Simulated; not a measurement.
# Bands of TiI₂ along high-symmetry lines

Two layers of TiI₂, a = 3.860 Å in the plane. The bands below were calculated with the r²SCAN functional and spin–orbit coupling (a plane-wave cutoff of 500 eV and 12 × 12 × 1 k-points). Zero is the Fermi level.

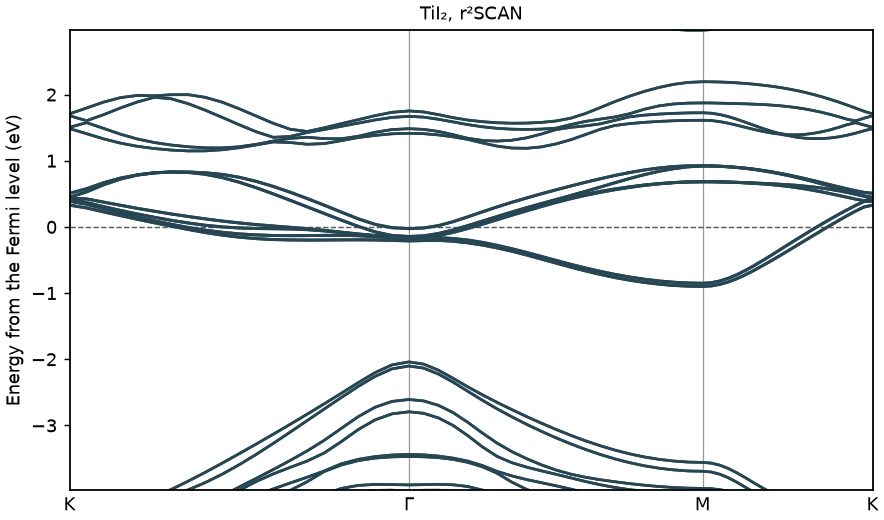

Six bands cross the Fermi level on these lines, each for both spins, so there is no gap. The lowest of them runs from −0.90 eV at M to 0.33 eV at K. Another, higher up, runs from −0.85 eV at M to 0.39 eV at K.

The run (SCF and bands, r2SCAN, spin-orbit, TiI2, 6 atoms, k-mesh 12×12×1, cutoff 500 eV) took 5.7 min on 4 threads of AMD EPYC 7R43 (Zen 3), shared host.
